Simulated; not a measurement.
# Si$_{2}$H$_{4}$BrCl: molecular dynamics (part 1 of 2)

- system: Si$_{2}$H$_{4}$BrCl
- method: RKS PBE-d3bjatm/def2-SVP

The geometry comes from this level: PBE0-D4/def2-TZVP. Figures and captions count atoms from 1; the log counts them from 0 in places.

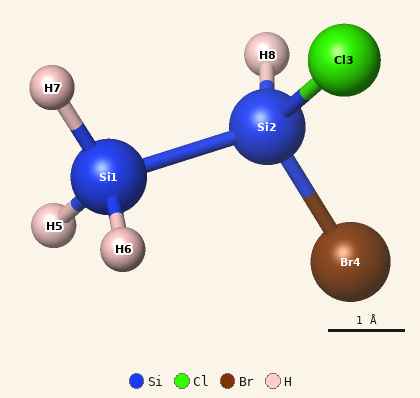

Figure 1. The starting structure (ball-and-stick view, seen at a tilt; atoms are numbered from 1 in the order of the input).

### Results in brief

| quantity | value |
| --- | --- |
| outcome | finished |
| mean temperature over the second half | 818 K |
| trajectory | 30 steps, 60 fs |
| ensemble | nvt_langevin |
| temperature in the input | 1000 K |
| time step | 2 fs |
| potential energy (last step) | −98350.1194 eV |
| mean-field energy (last step) | −98349.8645 eV |
| dispersion energy (last step) | −0.2549 eV |
| SCF solution under orbital rotations (last step) | stable |
| largest force (length of the vector) (last step) | 1.802 eV/Å |
| dipole moment (last step) | 1.53 D |
| hardware | 4 threads of Arm Neoverse V2, 23 GiB of memory available, shared host |
| wall time | 28 s (CPU time 1.7 min) |
| peak memory | 0.16 GiB |

### Remarks

So short a trajectory is not equilibrated. The logged temperature at the start can lie below the typed one, since it is counted over all degrees of freedom.

### The input
```yaml
crystal:
  periodic: [false, false, false]
  atoms:
    - {symbol: Si, position_ang: [-0.449084, 1.050824, 0.453531]}
    - {symbol: Si, position_ang: [0.539529, -0.844775, -0.484820]}
    - {symbol: Cl, position_ang: [1.459829, -1.933044, 0.993073]}
    - {symbol: Br, position_ang: [-1.046428, -2.074784, -1.434254]}
    - {symbol: H, position_ang: [-1.118909, 1.829613, -0.619922]}
    - {symbol: H, position_ang: [-1.445184, 0.606459, 1.460348]}
    - {symbol: H, position_ang: [0.595858, 1.884268, 1.103505]}
    - {symbol: H, position_ang: [1.556490, -0.575561, -1.527260]}
basis:
  gaussian: {orbitals: def2-SVP}
hamiltonian: {xc: {name: PBE}, dispersion: d3bjatm}
md: {timestep: 2 fs, n_steps: 30, ensemble: nvt_langevin, temperature: 1000, initial_velocities: maxwell_boltzmann, friction: 0.01, seed: 766}
```

Run as:
```bash
dft run in.yaml --threads 4 --pin off --events-out ev --progress --plain --max-ram 10444MiB
```

### What the program printed
```
Functional definition: PBE
  name "PBE"
  cite "Perdew, Burke & Ernzerhof, Phys. Rev. Lett. 77, 3865 (1996) doi:10.1103/PhysRevLett.77.3865"
  parent pbe
  parameter kappa = 0.804
  parameter beta = 0.06672455060314922
  exchange = pbe_x(kappa = kappa, mu = beta*pi^2/3)
  correlation = pbe_c(beta = beta)
1164 factors; their error is unknown
mean field evaluation 1: about -98349.5382 eV, gradient 1.6e1 eV
mean field evaluation 2: about -98350.1074 eV, gradient 9.5e0 eV
mean field evaluation 4: about -98350.4172 eV, gradient 7.6e-1 eV
mean field evaluation 8: about -98350.2924 eV, gradient 1.3e-1 eV
mean field evaluation 16: about -98350.2924 eV, gradient 2.9e-5 eV
mean field -98350.29243257 eV, -3614.3065826745 hartree, gradient 2.9e-5 eV, S^2 0.000000; 0 other end points of the search recorded, 0 dependent functions left out
the calculation of the forces begins
reference -98350.29246712 eV, -3614.3065839439 hartree; 42, 42 occupied and 64, 64 virtual orbitals, 1164 factors
md step     0: t =     0.00 fs  T =   875.0 K  F+E_penalty+E_count = -98350.53901281 eV  E_kin = 0.904820 eV  (24 SCF iters)
these checks for a lower state are left out or cut short: starts, cluster_reference, orbital_swaps, neighbouring_geometries, increment
1164 factors; their error is unknown
mean field -98350.10481739 eV, -3614.2996879436 hartree, gradient 7.8e-6 eV, S^2 0.000000; 0 other end points of the search recorded, 0 dependent functions left out
the calculation of the forces begins
reference -98350.10485191 eV, -3614.2996892124 hartree; 42, 42 occupied and 64, 64 virtual orbitals, 1164 factors
md step     1: t =     2.00 fs  T =   621.5 K  F+E_penalty+E_count = -98350.35168615 eV  E_kin = 0.642687 eV  (27 SCF iters, 3 dispersion substeps)
[... from here on the SCF iterations and repeated set-up lines of each step are left out, up to the last step ...]
md step     2: t =     4.00 fs  T =   428.4 K  F+E_penalty+E_count = -98350.20264201 eV  E_kin = 0.443021 eV  (27 SCF iters, 3 dispersion substeps)
md step     3: t =     6.00 fs  T =   398.2 K  F+E_penalty+E_count = -98350.15218945 eV  E_kin = 0.411807 eV  (27 SCF iters, 3 dispersion substeps)
md step     4: t =     8.00 fs  T =   380.9 K  F+E_penalty+E_count = -98350.05602781 eV  E_kin = 0.393841 eV  (27 SCF iters, 3 dispersion substeps)
md step     5: t =    10.00 fs  T =   238.8 K  F+E_penalty+E_count = -98349.92079276 eV  E_kin = 0.246963 eV  (28 SCF iters, 3 dispersion substeps)
md step     6: t =    12.00 fs  T =   225.6 K  F+E_penalty+E_count = -98349.91242434 eV  E_kin = 0.233266 eV  (28 SCF iters, 3 dispersion substeps)
md step     7: t =    14.00 fs  T =   370.3 K  F+E_penalty+E_count = -98350.08635004 eV  E_kin = 0.382964 eV  (27 SCF iters, 3 dispersion substeps)
md step     8: t =    16.00 fs  T =   555.5 K  F+E_penalty+E_count = -98350.22657404 eV  E_kin = 0.574465 eV  (27 SCF iters, 3 dispersion substeps)
md step     9: t =    18.00 fs  T =   667.2 K  F+E_penalty+E_count = -98350.24293477 eV  E_kin = 0.689943 eV  (27 SCF iters, 3 dispersion substeps)
md step    10: t =    20.00 fs  T =   630.2 K  F+E_penalty+E_count = -98350.36302076 eV  E_kin = 0.651656 eV  (27 SCF iters, 3 dispersion substeps)
md step    11: t =    22.00 fs  T =   757.5 K  F+E_penalty+E_count = -98350.44672794 eV  E_kin = 0.783333 eV  (27 SCF iters, 3 dispersion substeps)
md step    12: t =    24.00 fs  T =   680.4 K  F+E_penalty+E_count = -98350.29345207 eV  E_kin = 0.703628 eV  (27 SCF iters, 3 dispersion substeps)
md step    13: t =    26.00 fs  T =   448.2 K  F+E_penalty+E_count = -98350.10684077 eV  E_kin = 0.463456 eV  (28 SCF iters, 3 dispersion substeps)
md step    14: t =    28.00 fs  T =   427.8 K  F+E_penalty+E_count = -98350.07040918 eV  E_kin = 0.442397 eV  (29 SCF iters, 3 dispersion substeps)
md step    15: t =    30.00 fs  T =   527.2 K  F+E_penalty+E_count = -98350.08254484 eV  E_kin = 0.545188 eV  (27 SCF iters, 3 dispersion substeps)
md step    16: t =    32.00 fs  T =   621.0 K  F+E_penalty+E_count = -98350.02307080 eV  E_kin = 0.642113 eV  (26 SCF iters, 3 dispersion substeps)
md step    17: t =    34.00 fs  T =   608.0 K  F+E_penalty+E_count = -98349.95750752 eV  E_kin = 0.628738 eV  (27 SCF iters, 3 dispersion substeps)
md step    18: t =    36.00 fs  T =   781.5 K  F+E_penalty+E_count = -98350.07355861 eV  E_kin = 0.808138 eV  (28 SCF iters, 3 dispersion substeps)
md step    19: t =    38.00 fs  T =   908.0 K  F+E_penalty+E_count = -98350.21604608 eV  E_kin = 0.938923 eV  (28 SCF iters, 3 dispersion substeps)
md step    20: t =    40.00 fs  T =   855.9 K  F+E_penalty+E_count = -98350.17476575 eV  E_kin = 0.885063 eV  (28 SCF iters, 3 dispersion substeps)
md step    21: t =    42.00 fs  T =   905.2 K  F+E_penalty+E_count = -98350.09643983 eV  E_kin = 0.936058 eV  (27 SCF iters, 3 dispersion substeps)
md step    22: t =    44.00 fs  T =   889.0 K  F+E_penalty+E_count = -98350.12214392 eV  E_kin = 0.919315 eV  (27 SCF iters, 3 dispersion substeps)
md step    23: t =    46.00 fs  T =   844.9 K  F+E_penalty+E_count = -98350.18110368 eV  E_kin = 0.873724 eV  (27 SCF iters, 3 dispersion substeps)
md step    24: t =    48.00 fs  T =   831.2 K  F+E_penalty+E_count = -98350.10484557 eV  E_kin = 0.859512 eV  (26 SCF iters, 3 dispersion substeps)
md step    25: t =    50.00 fs  T =   835.2 K  F+E_penalty+E_count = -98349.95513377 eV  E_kin = 0.863710 eV  (27 SCF iters, 3 dispersion substeps)
md step    26: t =    52.00 fs  T =   712.1 K  F+E_penalty+E_count = -98349.94644690 eV  E_kin = 0.736349 eV  (28 SCF iters, 3 dispersion substeps)
md step    27: t =    54.00 fs  T =   813.5 K  F+E_penalty+E_count = -98350.03517738 eV  E_kin = 0.841244 eV  (27 SCF iters, 3 dispersion substeps)
md step    28: t =    56.00 fs  T =   889.1 K  F+E_penalty+E_count = -98350.00660745 eV  E_kin = 0.919371 eV  (27 SCF iters, 3 dispersion substeps)
md step    29: t =    58.00 fs  T =   986.7 K  F+E_penalty+E_count = -98350.03203818 eV  E_kin = 1.020341 eV  (26 SCF iters, 3 dispersion substeps)
these checks for a lower state are left out or cut short: starts, cluster_reference, orbital_swaps, neighbouring_geometries, increment
1164 factors; their error is unknown
mean field -98349.86447036 eV, -3614.2908553533 hartree, gradient 8.1e-6 eV, S^2 0.000000; 0 other end points of the search recorded, 0 dependent functions left out
the calculation of the forces begins
reference -98349.86450497 eV, -3614.2908566253 hartree; 42, 42 occupied and 64, 64 virtual orbitals, 1164 factors
1164 factors; their error is unknown
mean field evaluation 256: about -98349.8645 eV, gradient 2.2e-2 eV
mean field -98349.86447036 eV, -3614.2908553533 hartree, gradient 7.9e-6 eV, S^2 0.000000; 1 other end points of the search recorded, 0 dependent functions left out
the calculation of the forces begins
reference -98349.86450497 eV, -3614.2908566253 hartree; 42, 42 occupied and 64, 64 virtual orbitals, 1164 factors
md step    30: t =    60.00 fs  T =  1078.5 K  F+E_penalty+E_count = -98350.11940126 eV  E_kin = 1.115254 eV  (25 SCF iters, 3 dispersion substeps)
```

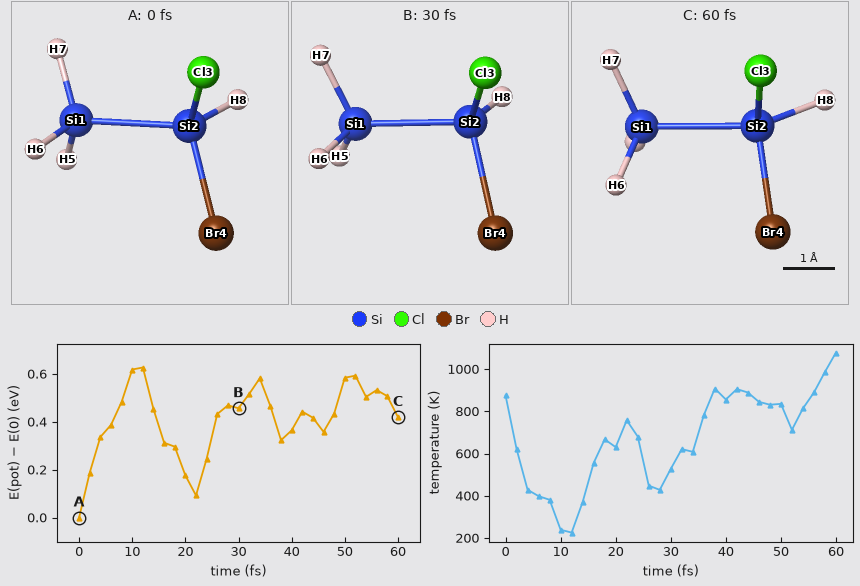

Figure 2. Frames of the molecular dynamics (ball-and-stick, seen at a tilt) above the curves, on which the letters mark them. The trajectory kept here has 31 frames over 60 fs. The temperature starts at 875 K, ranges from 226 to 1078 K and averages 818 K over the second half. The potential energy ends 0.420 eV above its first value. After an unweighted best fit of the last frame on the first, the root-mean-square displacement is 0.39 Å.

```
Total energy: -98350.11943587 eV, -3614.3002251630 hartree
Atom 0 at    -0.646143     0.872615     0.413822 Å, force     1.024104     0.327873     0.179159 eV/Å
Atom 1 at     0.598874    -0.793942    -0.669216 Å, force     1.651360     0.354769    -0.248832 eV/Å
Atom 2 at     1.437795    -1.788340     0.921640 Å, force     0.274764    -0.572549     0.768302 eV/Å
Atom 3 at    -1.009404    -1.902857    -1.581727 Å, force    -1.192925    -1.029262    -0.875507 eV/Å
Atom 4 at    -0.878061     1.943135    -0.585749 Å, force    -0.082664     0.515104    -0.034967 eV/Å
Atom 5 at    -1.943790     0.229182     0.691761 Å, force    -0.339518    -0.262467     0.237051 eV/Å
Atom 6 at     0.090922     1.305779     1.697842 Å, force    -0.384811     0.003136    -0.570239 eV/Å
Atom 7 at     1.801177    -0.893570    -1.688288 Å, force    -0.950309     0.663396     0.545032 eV/Å
Dipole moment:    -0.042648     0.311445    -0.047989 e Å
```

### Trajectory as extended XYZ (Å, eV, eV/Å), 31 frames, from step=0 to step=30
```
8
Properties=species:S:1:pos:R:3:forces:R:3 step=0 time_fs=0.0 energy=-98350.53901 temperature=875.0
Si   -0.4491    1.0508    0.4535    0.0963  -0.1575  -0.0894
Si    0.5395   -0.8448   -0.4848   -0.1415   0.2589  -0.0916
Cl    1.4598   -1.9330    0.9931    0.2709  -0.2837   0.4687
Br   -1.0464   -2.0748   -1.4343   -0.3096  -0.1883  -0.1767
H    -1.1189    1.8296   -0.6199   -0.1523   0.1790  -0.2248
H    -1.4452    0.6065    1.4603   -0.2145  -0.0986   0.2187
H     0.5959    1.8843    1.1035    0.2171   0.1892   0.1485
H     1.5565   -0.5756   -1.5273    0.2336   0.1010  -0.2534
8
Properties=species:S:1:pos:R:3:forces:R:3 step=1 time_fs=2.0 energy=-98350.35169 temperature=621.5
Si   -0.4440    1.0463    0.4567   -1.3137  -0.2181  -1.9500
Si    0.5458   -0.8405   -0.4670   -0.1396   0.0285  -0.9767
Cl    1.4567   -1.9338    0.9830    0.4103  -0.4983   0.9066
Br   -1.0500   -2.0753   -1.4358   -0.2361  -0.0702  -0.0494
H    -1.1001    1.9228   -0.6402    0.2022  -0.5235   0.3901
H    -1.4720    0.6042    1.3994   -0.3964  -0.1739   0.5641
H     0.5729    1.8520    0.9873    1.5139   1.1659   1.1193
H     1.5909   -0.6993   -1.5348   -0.0408   0.2896  -0.0040
8
Properties=species:S:1:pos:R:3:forces:R:3 step=2 time_fs=4.0 energy=-98350.20264 temperature=428.4
Si   -0.4422    1.0412    0.4540   -1.2000   0.5811  -2.2661
Si    0.5519   -0.8362   -0.4522   -0.0417  -0.1977  -1.7766
Cl    1.4514   -1.9371    0.9735    0.5344  -0.7044   1.3108
Br   -1.0534   -2.0762   -1.4376   -0.1598   0.0458   0.0506
H    -1.0736    1.9938   -0.6617    0.3374  -0.9747   0.7202
H    -1.5064    0.5934    1.3536   -0.3250  -0.1144   0.6206
H     0.6067    1.8719    0.9240    1.2051   0.8876   1.1107
H     1.6299   -0.7981   -1.5314   -0.3503   0.4766   0.2296
8
Properties=species:S:1:pos:R:3:forces:R:3 step=3 time_fs=6.0 energy=-98350.15219 temperature=398.2
Si   -0.4427    1.0391    0.4474   -0.1485   1.5171  -1.5651
Si    0.5578   -0.8293   -0.4416   -0.0064  -0.4746  -2.1890
Cl    1.4470   -1.9432    0.9652    0.5893  -0.8464   1.6172
Br   -1.0565   -2.0770   -1.4391   -0.0782   0.1652   0.1244
H    -1.0266    2.0176   -0.6558    0.1899  -0.9782   0.6024
H    -1.5366    0.5778    1.3287   -0.0859   0.0144   0.4848
H     0.6743    1.9218    0.9038    0.0394  -0.0671   0.6986
H     1.6659   -0.8791   -1.5037   -0.4996   0.6696   0.2266
8
Properties=species:S:1:pos:R:3:forces:R:3 step=4 time_fs=8.0 energy=-98350.05603 temperature=380.9
Si   -0.4450    1.0402    0.4385    0.6756   1.6025  -0.3732
Si    0.5635   -0.8197   -0.4343   -0.1767  -0.7949  -2.1390
Cl    1.4431   -1.9538    0.9598    0.5627  -0.8810   1.7787
Br   -1.0581   -2.0781   -1.4405   -0.0094   0.2750   0.1781
H    -0.9639    2.0058   -0.6144   -0.2207  -0.4898  -0.0313
H    -1.5657    0.5565    1.3199    0.2749   0.1901   0.2191
H     0.7379    1.9635    0.9020   -0.7642  -0.7288   0.4344
H     1.6780   -0.9440   -1.4579   -0.3422   0.8269  -0.0668
8
Properties=species:S:1:pos:R:3:forces:R:3 step=5 time_fs=10.0 energy=-98349.92079 temperature=238.8
Si   -0.4494    1.0411    0.4295    1.0146   1.0744   0.7983
Si    0.5687   -0.8097   -0.4315   -0.5603  -1.0759  -1.7070
Cl    1.4389   -1.9668    0.9575    0.4821  -0.8201   1.7808
Br   -1.0578   -2.0801   -1.4433    0.0575   0.3654   0.2093
H    -0.9152    1.9810   -0.5839   -0.6362   0.1902  -0.7997
H    -1.5969    0.5456    1.3205    0.6164   0.3389  -0.0616
H     0.7660    1.9751    0.9099   -1.0527  -0.9501   0.3317
H     1.6723   -0.9738   -1.4080    0.0786   0.8772  -0.5519
8
Properties=species:S:1:pos:R:3:forces:R:3 step=6 time_fs=12.0 energy=-98349.91242 temperature=225.6
Si   -0.4555    1.0390    0.4240    0.9496   0.7493   1.1064
Si    0.5739   -0.8017   -0.4331   -0.8694  -1.2640  -1.2706
Cl    1.4353   -1.9778    0.9581    0.3892  -0.7278   1.6807
Br   -1.0563   -2.0824   -1.4479    0.1500   0.4381   0.2214
H    -0.8901    1.9661   -0.5907   -0.7538   0.4332  -1.0465
H    -1.6117    0.5413    1.3097    0.6491   0.3571  -0.1262
H     0.7430    1.9507    0.9319   -0.9271  -0.8291   0.3496
H     1.6805   -0.9618   -1.3681    0.4123   0.8432  -0.9149
8
Properties=species:S:1:pos:R:3:forces:R:3 step=7 time_fs=14.0 energy=-98350.08635 temperature=370.3
Si   -0.4628    1.0348    0.4230    0.5809   0.8627   0.3315
Si    0.5782   -0.7964   -0.4364   -0.6395  -1.4168  -1.2594
Cl    1.4340   -1.9872    0.9620    0.2927  -0.5850   1.4521
Br   -1.0547   -2.0845   -1.4519    0.2570   0.4890   0.2245
H    -0.8974    1.9740   -0.6219   -0.5324   0.0793  -0.6075
H    -1.5988    0.5417    1.2857    0.2761   0.2034   0.0995
H     0.6810    1.9002    0.9688   -0.4328  -0.4164   0.4928
H     1.7126   -0.9081   -1.3645    0.1979   0.7838  -0.7334
8
Properties=species:S:1:pos:R:3:forces:R:3 step=8 time_fs=16.0 energy=-98350.22657 temperature=555.5
Si   -0.4706    1.0312    0.4243   -0.0032   0.9401  -1.0901
Si    0.5817   -0.7944   -0.4411   -0.1724  -1.4225  -1.4377
Cl    1.4336   -1.9955    0.9686    0.2163  -0.4026   1.1263
Br   -1.0526   -2.0866   -1.4552    0.3515   0.5146   0.2215
H    -0.9415    1.9889   -0.6641   -0.1516  -0.4516   0.0879
H    -1.5637    0.5475    1.2656   -0.4315  -0.1151   0.5353
H     0.5917    1.8375    1.0234    0.4582   0.3117   0.8163
H     1.7432   -0.8168   -1.3956   -0.2672   0.6254  -0.2594
```
